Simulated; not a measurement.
# Band structure of CaO

CaO in the hexagonal space group P6₃/mmc, with a = 3.909 Å and c = 4.683 Å. The plot shows bands calculated with the LDA functional (a plane-wave cutoff of 420 eV and 9 × 9 × 6 k-points). Dots are the computed points. Zero is the top of the valence band.

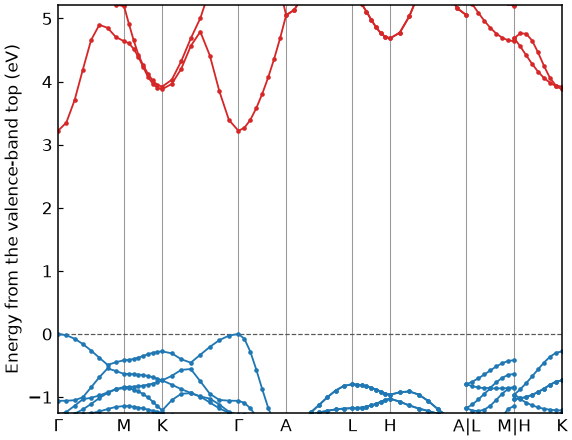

## Questions

1. Where on the path is the highest filled state?
2. Where does the lowest empty state lie?
3. Is the gap on this path direct, and how large is it?

## Answers

1. At Γ.
2. At Γ.
3. Direct, 3.22 eV.

Gaps from LDA tend to fall short of measured ones, often by a third or more. CaO normally takes another structure (Fm3̄m).

Wall times of the underlying runs (LDA, CaO, 4 atoms, k-mesh 9×9×6, cutoff 420 eV), all on 2 threads of Arm Neoverse V2, shared host:

| run | dense mesh | wall time |
| --- | --- | --- |
| cell relaxation | – | 4.5 s |
| SCF, dense-mesh levels and bands, from a saved state | 18×18×12 | 7.2 s |
